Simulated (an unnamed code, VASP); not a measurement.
## InSe: VASP beside the unnamed code

One calculation is typed for both programs; each brings its own data sets and cutoff. How far apart do they land?

Program: the unnamed code. Level of theory: plane waves, with VASP 6.6.1 beside it; relaxation of cell and atoms at PBEsol. Results are calculated unless marked as measured.

## 1. The structure

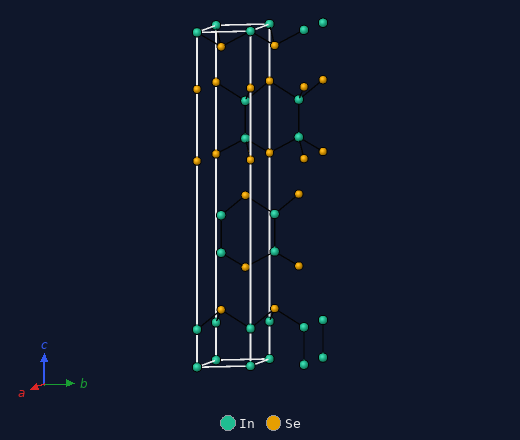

The cell as given, slightly off an axis (indium teal, selenium orange). 1×2×1 cells are drawn. This picture shows the conventional cell, with its axes. Bonds to atoms that aren't drawn are left out. Some periodic images of atoms are drawn too.

## 2. The unnamed code: relaxation of cell and atoms, PBEsol

The unnamed code runs on its default PAW (the set named soft_2) files.

The relaxed volume is the usual yardstick between codes: its relative difference is about their pressure difference at one cell divided by the bulk modulus.

input.yaml reads:

```yaml
crystal:
  lattice:
    - [2.0, 1.1547005384, 8.3166666667]
    - [-2.0, 1.1547005384, 8.3166666667]
    - [0.0, -2.3094010768, 8.3166666667]
  atoms:
    - { symbol: In, position: [0.8878, 0.8878, 0.8878] }
    - { symbol: In, position: [0.0, 0.0, 0.0] }
    - { symbol: Se, position: [0.17, 0.17, 0.17] }
    - { symbol: Se, position: [0.3845, 0.3845, 0.3845] }
hamiltonian:
  xc: pbesol
  pseudopotentials: { kind: paw }
kpoints:
  mp_grid: { grid: [10, 10, 10] }
scf:
  occupations: { method: gaussian, width: 0.03 }
relax:
  f_tol: 0.01
  max_steps: 60
  cell: { stress_tol: 0.05 }
output:
  forces: true
  stress: true
```

On the command line:

```bash
> dft run input.yaml --threads 4 --pin off --max-ram 9216MiB --backend cpu --events-out ev --progress --plain --runs-dir out
```

Numbers of over 12 decimals in the logs are rounded to 6 here.

The program printed:

```text
basis.fft_grid_basis auto: the FFT boxes are laid along the combinations [[1, 0, -1], [0, 1, -1], [0, 0, 1]] of the cell's own vectors, 4.000, 4.000 and 8.631 Å long. The dense box has 27×27×60 points. Along the cell's own vectors, as sized, it would have 60×60×60, 4.94 times as many. Of the 6 symmetry operations that the crystal satisfies within crystal.symmetry.tolerance (time reversal apart; of a slab, those that  [...]
Engine: dft, aarch64-unknown-linux-gnu
Pseudopotentials: kind: paw
Pseudopotential: In, paw, valence charge 13, recommended cutoff 420 eV (normal), In.paw
Pseudopotential: Se, paw, valence charge 16, recommended cutoff 420 eV (normal), Se.paw
Functional definition: PBEsol
  exchange = pbesol_x
  correlation = pbesol_c
Crystal: 4 atoms, lattice volume = 115.239 Å³
Basis set: ecut = 420 eV, 2283 PW (Γ), FFT grids on a1−a3, a2−a3, a3, exchange–correlation on 54×54×120 points (8 copies of the dense FFT grid, shifted against one another)
Bands: 35, of which v1, the nominal top of the filled ones, is band 29 counted from 1 (28 counted from 0)
Symmetry: 6 space group operations
Space group: R3m (ITA 160), of the structure as read, at distance tolerance 4.9e-5 Å
k-points: 116 of 1000 (time reversal used)
Non-local potential: In, projectors of the file, l = 0: 2, l = 1: 2, l = 2: 2, l = 3: 2
Non-local potential: Se, projectors of the file, l = 0: 2, l = 1: 2, l = 2: 3, l = 3: 1
PAW form: soft (Blöchl's): semilocal exchange-correlation on the pseudo side does not see the compensation charge
PAW frozen core: In, regenerated for the run's functional, and the local potential with it (the file was generated under x = pbe(κ = 0.804, μ = 0.219515), c = pbe(β = 0.066725))
PAW frozen core: Se, regenerated for the run's functional, and the local potential with it (the file was generated under x = pbe(κ = 0.804, μ = 0.219515), c = pbe(β = 0.066725))
PAW one-centre angular grid: In, 590 points (default); XC on 64 Gauss nodes
PAW one-centre angular grid: Se, 590 points (default); XC on 64 Gauss nodes
Initial density: superposition of atomic densities (neutral atoms: chi_scale 0, normalization atom), corrected by the library's trained network
Initial wavefunctions: pseudopotential atomic-orbital guess
Functional: x = pbesol(κ = 0.804, μ = 0.123457), c = pbesol(β = 0.046)
SCF iter   1: F=—  HF=-21901.168036 eV  |F-HF|=—  |Δ(HF+E_count)|=         —  Δρ=4.22e-3  dr2=4.51e-2  ethr=1.77e-3  ⟨swp⟩=6.8  Hψ=17425  notcnv=0
preconditioner: auto → Resta (q_TF=auto, 2.433 Å⁻¹)  ε∞=3.4  [insulator: Δε(μ)=0.283 eV  Ē_g=13.874 eV  σ=0.030 eV  W_gap=1.00  n_scr=30 (ndim 8)  ℏωp=21.3 eV  f_vac=0.077  D(μ)=0.00/eV (n_scr^D=0)  ε∞_Penn≈3.4]
SCF iter   2: F=—  HF=-21901.156603 eV  |F-HF|=—  |Δ(HF+E_count)|=   1.14e-2  Δρ=1.54e-3  dr2=2.90e-3  ethr=7.78e-5  ⟨swp⟩=2.8  Hψ=5787  notcnv=0  defer=133
SCF iter   3: F=—  HF=-21901.156198 eV  |F-HF|=—  |Δ(HF+E_count)|=   4.05e-4  Δρ=6.55e-4  dr2=6.06e-4  ethr=5.00e-6  ⟨swp⟩=2.0  Hψ=5682  notcnv=0  defer=133
SCF iter   4: F=—  HF=-21901.156264 eV  |F-HF|=—  |Δ(HF+E_count)|=   6.57e-5  Δρ=1.95e-4  dr2=5.42e-5  ethr=1.05e-6  ⟨swp⟩=2.0  Hψ=4734  notcnv=0  defer=133
SCF iter   5: F=—  HF=-21901.156294 eV  |F-HF|=—  |Δ(HF+E_count)|=   3.03e-5  Δρ=4.12e-5  dr2=2.29e-6  ethr=9.35e-8  ⟨swp⟩=2.0  Hψ=4968  notcnv=0  defer=133
SCF iter   6: F=—  HF=-21901.156297 eV  |F-HF|=—  |Δ(HF+E_count)|=   2.96e-6  Δρ=9.13e-6  dr2=1.27e-7  ethr=3.94e-9  ⟨swp⟩=2.0  Hψ=5160  notcnv=0  defer=133
SCF iter   7: F=-21901.156297 eV  HF=-21901.156297 eV  |F-HF|=4.54e-9  |Δ(HF+E_count)|=   1.63e-7  Δρ=3.13e-6  dr2=1.29e-8  ethr=1.72e-10  ⟨swp⟩=4.0  Hψ=13265  notcnv=0
SCF 1 converged in 7 iterations: F = -21901.156297 eV  dr2 = 1.29e-8
  greatest PAW one-centre occupation: 1.000 electrons in one spin orbital (limit 2), on the Se atom at site 2 (counted from 0), in its partial waves of l = 2
relax step   1: F+E_penalty+E_count = -21901.15629707 eV  Δ(F+E_penalty+E_count) = +0.000e0 eV  max|allowed force component| = 1.557e-1 eV/Å  Δτ_max = 0.0000 Å  P = +0.240 GPa  Ω = 115.239 Å³  (7 SCF iters, dr2 threshold 1.00e-7 eV, accepted)
[...]
relax step   2: F+E_penalty+E_count = -21901.13926238 eV  Δ(F+E_penalty+E_count) = +1.703e-2 eV  max|allowed force component| = 4.547e-1 eV/Å  Δτ_max = 0.0896 Å  P = +0.389 GPa  Ω = 117.876 Å³  energy of the carried Pulay correction = -4.603e-4 eV  (7 SCF iters, dr2 threshold 4.00e-7 eV, rejected (line search))
[...]
relax step   3: F+E_penalty+E_count = -21901.15994221 eV  Δ(F+E_penalty+E_count) = -3.645e-3 eV  max|allowed force component| = 6.897e-3 eV/Å  Δτ_max = 0.0338 Å  P = -0.043 GPa  Ω = 116.972 Å³  energy of the carried Pulay correction = -3.043e-4 eV  (10 SCF iters, accepted)
[...]
relax step   4: F+E_penalty+E_count = -21901.16008815 eV  Δ(F+E_penalty+E_count) = -1.459e-4 eV  max|allowed force component| = 2.441e-3 eV/Å  Δτ_max = 0.0069 Å  P = +0.007 GPa  Ω = 117.099 Å³  energy of the carried Pulay correction = -3.265e-4 eV  (6 SCF iters, dr2 threshold 1.39e-8 eV, accepted)
[...]
relax step   5: F+E_penalty+E_count = -21901.16011669 eV  Δ(F+E_penalty+E_count) = -2.854e-5 eV  max|allowed force component| = 9.694e-3 eV/Å  Δτ_max = 0.0036 Å  P = -0.006 GPa  Ω = 117.214 Å³  energy of the carried Pulay correction = -3.464e-4 eV  (5 SCF iters, dr2 threshold 1.08e-8 eV, accepted)
[...]
relax step   6: F+E_penalty+E_count = -21901.16045991 eV  Δ(F+E_penalty+E_count) = -3.432e-4 eV  max|allowed force component| = 9.753e-3 eV/Å  Δτ_max = 0.0000 Å  P = -0.007 GPa  Ω = 117.214 Å³  stress off target by 2.59e-2 GPa  SCF on the basis re-selected at this cell (its energy is not comparable with the rows above)  (7 SCF iters)
basis re-selected at this cell: Δ(F+E_penalty+E_count) = -3.432e-4 eV, ΔP = -0.001 GPa vs the last step (what re-selecting the basis moved, of the pressure what is left beyond the Pulay correction that the steps carried, after the strain that the cell walked since its last selection, with what the two solves' SCF thresholds leave and, on support functions, any second-order correction that the steps lacked; it is no m [...]
SCF converged after 7 iterations
Free energy (F): -21901.160460 eV
Harris-Foulkes:  -21901.160460 eV  (|F-HF|=2.18e-11)
Internal energy: -21901.160460 eV  (E = F + TS)
E sigma→0 (E₀):  -21901.160460 eV
Fermi energy:    7.280019 eV
--- Per-component energies (eV) ---
  E_band       = -922.618142
  E_kinetic    = 723.092598
  E_local      = -7921.008492  (includes V_loc(G=0)·N_el)
  E_nonlocal   = -448.438320
  E_hartree    = 3644.625558
  E_xc         = -632.900737
  E_vxc        = -394.995486  (∫ρ·V_xc dr)
  E_paw        = -11904.097865  (= ΣΔE_a)
  E_vpaw       = -170.518500  (= ΣTr[D̂ρ^β])
  E_aug_tail   = -0.001159  (compensation charges beyond the density's cutoff)
  E_ewald      = -5364.920747
  E_core_change = 2.488706  (= ΣΔE_core)
  E_smearing   = -0.000000  (= −TS)
  E_closure    = 0.000000  (closes the sum)
  Σ components = -21901.160460   (vs F -21901.160460, Δ=0.00e0)
--- Forces (eV/Å), atoms counted from 1 ---
  atom   1  In    -0.00000000    -0.00000000    -0.00764081
  atom   2  In     0.00000000    -0.00000000     0.00812775
  atom   3  Se     0.00000000     0.00000000     0.00926548
  atom   4  Se     0.00000000     0.00000000    -0.00975261
  max |Σ_I F_I| component: 1.91e-7 eV/Å
--- Stress (GPa, compression-positive) ---
        0.002908       0.000000       0.000000
        0.000000       0.002908       0.000000
        0.000000      -0.000000      -0.025932
  P = ⅓ Tr σ = -0.0067 GPa (-0.067 kbar)
--- Relaxed structure (5 steps of the walk, 4 accepted, 1 SCFs on fresh bases) ---
  F+E_penalty+E_count = -21901.16045991 eV   max|allowed force component| = 9.753e-3 eV/Å   (the final SCF, on the basis selected at the relaxed cell)
  cell:  # Å, volume = 117.2143 Å³
    - [2.003746, 1.156863, 8.427611]
    - [-2.003746, 1.156863, 8.427611]
    - [4.522175373972096e-18, -2.313727, 8.427611]
  atoms:
    - { symbol: In, position: [0.888994, 0.888994, 0.888994] }
    - { symbol: In, position: [-0.00118682, -0.00118682, -0.00118682] }
    - { symbol: Se, position: [0.171744, 0.171744, 0.171744] }
    - { symbol: Se, position: [0.382749, 0.382749, 0.382749] }
```

Elapsed: 67 s, on 4 threads of Arm Neoverse V1, shared host; peak memory 0.72 GiB; 4.3 min of CPU time.

## 3. VASP: relaxation of cell and atoms, PBEsol

The same cell, functional, mesh and smearing now go to VASP, with its own data sets and cutoff.

Lines of VASP's logs that name or quote its potential files are left out.

INCAR reads:

```
SYSTEM = InSe
PREC = Accurate
ENCUT = 450
EDIFF = 1E-07
NELM = 100
ISMEAR = 0
SIGMA = 0.03
LREAL = .FALSE.
ALGO = Normal
GGA = PS
NBANDS = 25
LORBIT = 11
LWAVE = .FALSE.
LCHARG = .FALSE.
KPAR = 8
IBRION = 2
NSW = 50
ISIF = 3
EDIFFG = -0.002
```

POSCAR reads:

```
InSe
1.0
    2.0000000000      1.1547005384      8.3166666667
   -2.0000000000      1.1547005384      8.3166666667
    0.0000000000     -2.3094010768      8.3166666667
In Se
2 2
Direct
    0.8878000000      0.8878000000      0.8878000000
    0.0000000000      0.0000000000      0.0000000000
    0.1700000000      0.1700000000      0.1700000000
    0.3845000000      0.3845000000      0.3845000000
```

KPOINTS reads:

```
Automatic mesh
0
Gamma
10 10 10
0 0 0
```

Potentials, in the order of the species: In_d and Se (PBE family, release 64).

On the command line:

```bash
> mpirun -np 8 vasp_std
```

The program printed:

```text
[banner, memory and clock lines left out]
running    8 mpi-ranks, on    1 nodes
 distrk:  each k-point on    1 cores,    8 groups
 distr:  one band on    1 cores,    1 groups

 POSCAR found type information on POSCAR InSe
 POSCAR found :  2 types and       4 ions
|                                                                             |
|           W    W    AA    RRRRR   N    N  II  N    N   GGGG   !!!           |
|           W    W   A  A   R    R  NN   N  II  NN   N  G    G  !!!           |
|           W    W  A    A  R    R  N N  N  II  N N  N  G       !!!           |
|           W WW W  AAAAAA  RRRRR   N  N N  II  N  N N  G  GGG   !            |
|           WW  WW  A    A  R   R   N   NN  II  N   NN  G    G                |
|           W    W  A    A  R    R  N    N  II  N    N   GGGG   !!!           |
|                                                                             |
|     For optimal performance we recommend to set                             |
|       NCORE = 2 up to number-of-cores-per-socket                            |
|     NCORE specifies how many cores store one orbital (NPAR=cpu/NCORE).      |
|     This setting can greatly improve the performance of VASP for DFT.       |
|     The default, NCORE=1 might be grossly inefficient on modern             |
|     multi-core architectures or massively parallel machines. Do your        |
|     Unfortunately you need to use the default for GW and RPA                |
|     calculations (for HF NCORE is supported but not extensively tested      |
|     yet).                                                                   |
|                                                                             |

|                                                                             |
|               ----> ADVICE to this user running VASP <----                  |
|                                                                             |
|     You enforced a specific xc type in the INCAR file but a different       |
|     [... a line on the potential file left out ...]
|     I HOPE YOU KNOW WHAT YOU ARE DOING!                                     |
|                                                                             |

 LDA part: xc-table for (Slater+PW92), standard interpolation
 POSCAR, INCAR and KPOINTS ok, starting setup
 FFT: planning ... GRIDC
 FFT: planning ... GRID_SOFT
 FFT: planning ... GRID
 WAVECAR not read
 entering main loop
       N       E                     dE             d eps       ncg     rms          rms(c)
DAV:   1     0.316285627297E+03    0.31629E+03   -0.16065E+04  5800   0.151E+03
DAV:   2     0.190696764395E+02   -0.29722E+03   -0.29080E+03  5959   0.377E+02
DAV:   3    -0.146890731214E+02   -0.33759E+02   -0.33144E+02  7503   0.142E+02
DAV:   4    -0.159944013421E+02   -0.13053E+01   -0.13027E+01  6745   0.304E+01
DAV:   5    -0.160545466644E+02   -0.60145E-01   -0.60137E-01  9377   0.593E+00    0.652E+00
DAV:   6    -0.156248881760E+02    0.42966E+00   -0.93347E-01  7902   0.168E+01    0.394E+00
DAV:   7    -0.155941295989E+02    0.30759E-01   -0.34026E-01  8153   0.469E+00    0.111E+00
DAV:   8    -0.155905759946E+02    0.35536E-02   -0.30408E-02  8751   0.201E+00    0.559E-01
DAV:   9    -0.155906173561E+02   -0.41362E-04   -0.47193E-03  7073   0.496E-01    0.141E-01
DAV:  10    -0.155906319999E+02   -0.14644E-04   -0.31289E-04  8163   0.139E-01    0.700E-02
DAV:  11    -0.155906873978E+02   -0.55398E-04   -0.11707E-04  7024   0.106E-01    0.197E-02
DAV:  12    -0.155906832641E+02    0.41338E-05   -0.15101E-05  9126   0.495E-02    0.128E-02
DAV:  13    -0.155906852173E+02   -0.19532E-05   -0.36761E-06  7351   0.116E-02    0.646E-03
DAV:  14    -0.155906855471E+02   -0.32982E-06   -0.10117E-06  6564   0.125E-02    0.153E-03
DAV:  15    -0.155906855752E+02   -0.28100E-07   -0.69875E-08  4943   0.236E-03
   1 F= -.15590686E+02 E0= -.15590686E+02  d E =-.155907E+02
[... from here on, the cycles between the ionic steps are left out ...]
  10 F= -.15594597E+02 E0= -.15594597E+02  d E =-.296265E-03
  11 F= -.15594975E+02 E0= -.15594975E+02  d E =-.674754E-03
  12 F= -.15595174E+02 E0= -.15595174E+02  d E =-.198066E-03
  13 F= -.15595238E+02 E0= -.15595238E+02  d E =-.262602E-03
  14 F= -.15595238E+02 E0= -.15595238E+02  d E =-.262571E-03
  15 F= -.15595241E+02 E0= -.15595241E+02  d E =-.260990E-05
  16 F= -.15595242E+02 E0= -.15595242E+02  d E =-.425549E-05
  17 F= -.15595242E+02 E0= -.15595242E+02  d E =-.435973E-05
  18 F= -.15595244E+02 E0= -.15595244E+02  d E =-.188269E-05
  19 F= -.15595245E+02 E0= -.15595245E+02  d E =-.257491E-05
 curvature:  -1.58 expect dE=-0.366E-05 dE for cont linesearch -0.118E-08
 trial: gam= 0.66954 g(F)=  0.894E-06 g(S)=  0.143E-05 ort =-0.694E-07 (trialstep = 0.956E+00)
 search vector abs. value=  0.511E-05
 bond charge predicted
       N       E                     dE             d eps       ncg     rms          rms(c)
DAV:   1    -0.155952474205E+02   -0.23735E-05   -0.25090E-04  6967   0.131E-01    0.119E-02
DAV:   2    -0.155952464743E+02    0.94613E-06   -0.15996E-05  8674   0.389E-02    0.442E-03
DAV:   3    -0.155952461424E+02    0.33195E-06   -0.87831E-07  7652   0.989E-03    0.232E-03
DAV:   4    -0.155952461860E+02   -0.43607E-07   -0.17012E-07  4345   0.491E-03
  20 F= -.15595246E+02 E0= -.15595246E+02  d E =-.121225E-05
 trial-energy change:   -0.000001  1 .order   -0.000001   -0.000002   -0.000000
 step:   1.0938(harm=  1.0938)  dis= 0.00034  next Energy=   -15.595246 (dE=-0.124E-05)
 reached required accuracy - stopping structural energy minimisation
```

Hardware: 8 MPI ranks of AMD EPYC 9R45 (Zen 5), shared host.

(Continued in part 2 of 2.)

[Lines on the potential files, build, host, timing and source positions are cut from VASP's logs without a mark.]

[Logs are printed without paths, hosts, clocks, repeated set-up lines and the standing remarks that a program may print on its own settings, such as how far it seeks lower states.]

[Hosts, paths, dates, database ids (printed as entryN), source tags and the programs' standing remarks are cut or masked in the printed files.]
